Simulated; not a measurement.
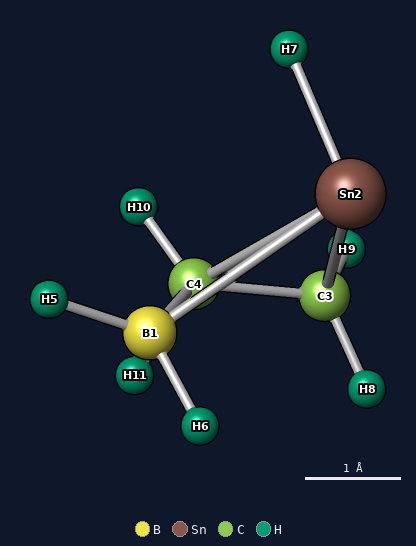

Figure 1. The input geometry (ball-and-stick view, seen at a tilt; atoms are numbered from 1 in the order of the input). Sticks mark near contacts.

**C₂H₇BSn: single-point calculation**

The run: single-point calculation of C₂H₇BSn. Method and program: RKS PBE0-D4/def2-TZVPP.

The geometry comes from this level: PBE0-D4/def2-TZVP.

Input:
```yaml
crystal:
  periodic: [false, false, false]
  atoms:
    - {symbol: B, position_ang: [-1.054654, 0.581228, -0.765663]}
    - {symbol: Sn, position_ang: [0.684059, 1.501481, 0.902257]}
    - {symbol: C, position_ang: [0.442542, -0.729016, 1.059351]}
    - {symbol: C, position_ang: [0.074617, -0.462738, -0.342668]}
    - {symbol: H, position_ang: [-1.116192, 0.899224, -1.913303]}
    - {symbol: H, position_ang: [-1.997996, 0.704674, -0.037724]}
    - {symbol: H, position_ang: [2.165633, 1.379145, -0.065773]}
    - {symbol: H, position_ang: [-0.386888, -0.928260, 1.731756]}
    - {symbol: H, position_ang: [1.299928, -1.370272, 1.226767]}
    - {symbol: H, position_ang: [0.849380, -0.648121, -1.080543]}
    - {symbol: H, position_ang: [-0.895031, -0.984245, -0.693955]}
basis:
  gaussian: {orbitals: def2-TZVPP}
hamiltonian: {xc: pbe0, dispersion: d4}
output: {orbitals: {seedname: orbitals}}
```

Hardware: 4 threads of Arm Neoverse V2, 23 GiB of memory available, shared host.

Launched with:
```bash
dft run in.yaml --threads 4 --pin off --events-out ev --progress --plain --max-ram 10444MiB
```

What the program printed:
```
Functional definition: PBE0
  name "PBE0"
  cite "Adamo & Barone, J. Chem. Phys. 110, 6158 (1999) doi:10.1063/1.478522"
  cite "Perdew, Burke & Ernzerhof, Phys. Rev. Lett. 77, 3865 (1996) doi:10.1103/PhysRevLett.77.3865"
  parent pbe
  parameter a = 0.25
  parameter kappa = 0.804
  parameter beta = 0.06672455060314922
  exchange = (1 - a)*pbe_x(kappa = kappa, mu = beta*pi^2/3) + a*exact_x
  correlation = pbe_c(beta = beta)
1403 factors; their error is unknown
mean field evaluation 1: about -8679.3079 eV, gradient 6.9e1 eV
mean field evaluation 2: about -8643.3119 eV, gradient 1.3e2 eV
mean field evaluation 4: about -8691.6836 eV, gradient 7.0e0 eV
mean field evaluation 8: about -8691.7897 eV, gradient 2.4e-1 eV
mean field evaluation 16: about -8691.8576 eV, gradient 2.9e-4 eV
mean field -8691.85761565 eV, -319.4198758225 hartree, gradient 3.0e-5 eV, S^2 0.000000; 0 other end points of the search recorded, 0 dependent functions left out
reference -8691.85765293 eV, -319.4198771925 hartree; 23, 23 occupied and 218, 218 virtual orbitals, 1403 factors
Total energy: -8692.06540848 eV, -319.4275120681 hartree
```

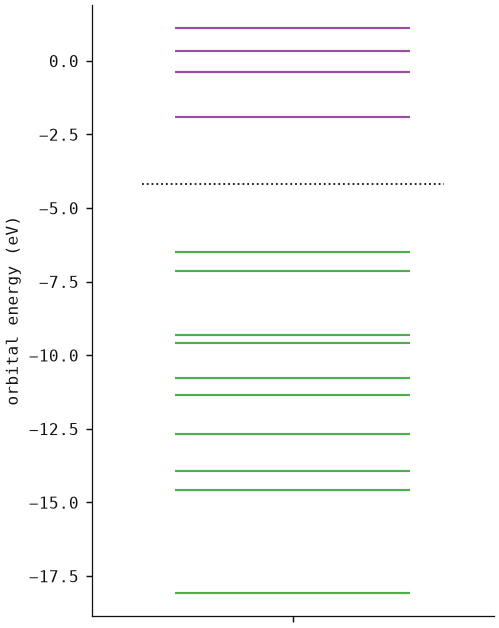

Figure 2. Orbital energies near the frontier; the dotted line parts filled from empty levels, and levels within 0.02 eV of each other stand side by side. Highest filled −6.50 eV, lowest empty −1.89 eV, 4.61 eV apart.

Results in brief:

| quantity | value |
| --- | --- |
| outcome | converged |
| total energy | −8692.0654 eV |
| mean-field energy | −8691.8577 eV |
| dispersion energy | −0.2078 eV |
| SCF solution under orbital rotations | stable |
| HOMO | −6.50 eV |
| LUMO | −1.89 eV |
| wall time | 2.3 s (CPU time 8.4 s) |
| peak memory | 0.56 GiB |
